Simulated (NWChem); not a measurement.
# NS (Mononitrogen monosulfide): UPBE0/cc-pCVDZ

Aim: a structure relaxation of NS (Mononitrogen monosulfide). 

The calculation is run with NWChem 7.3.0.

2 further runs of the same task are left out: 2 that didn't finish.

### 1 Starting point

NS has 2 atoms, charge 0, and is taken as a doublet. SMILES: `[N]=S`. The coordinates come from a PBE0-D4/def2-TZVP relaxation. The run starts from this shape.

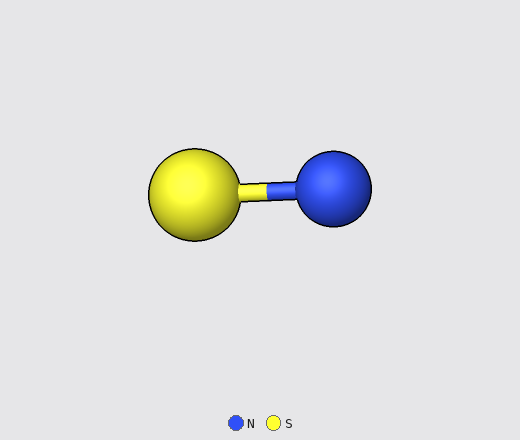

The structure, seen from a chosen angle (nitrogen blue, sulfur yellow).

### 2 A geometry optimisation at UPBE0/cc-pCVDZ

The input, ns.nw:

```
start ns
title "NS PBE0"
memory total 2200 mb
charge 0

geometry units angstrom
  N     0.000000    0.000000   -0.011220
  S     0.000000    0.000000    1.474400
end

basis "ao basis" spherical bse
  * library cc-pCVDZ
end

dft
  xc pbe0
  mult 2
  grid fine
  convergence energy 1e-08
  maxiter 100
  mulliken
  noprint "final vectors analysis"
end

driver
  tight
  maxiter 40
end

task dft optimize
```

The run is started by

```bash
nwchem ns.nw > ns.out
```

What values should one expect? Wanted: total energy at the end; dipole moment; bond length; ⟨S²⟩.

**Answer.** As computed:

Level: UPBE0/cc-pCVDZ.

```
               quantity          value
total energy at the end  -452.63966 Eh
          dipole moment         1.73 D
            bond length        1.507 Å
                   ⟨S²⟩          0.774
```

What this shows: At the final geometry: Bond lengths: N1–S2 1.507 Å. The optimisation took 25 steps and changed the energy by -0.019 eV. The measured dipole moment is 1.81 D (NIST CCCBDB); the computed value is 0.08 D (4 %) too low.

**Sources of the measured values.**

From NIST CCCBDB, for the gas: dipole moment 1.81 D.

The NWChem run behind this (2 atoms in its input) took 3.6 min of wall time on one thread of Intel Xeon 6975P-C (Granite Rapids). The host was shared with other jobs, which can slow a run.
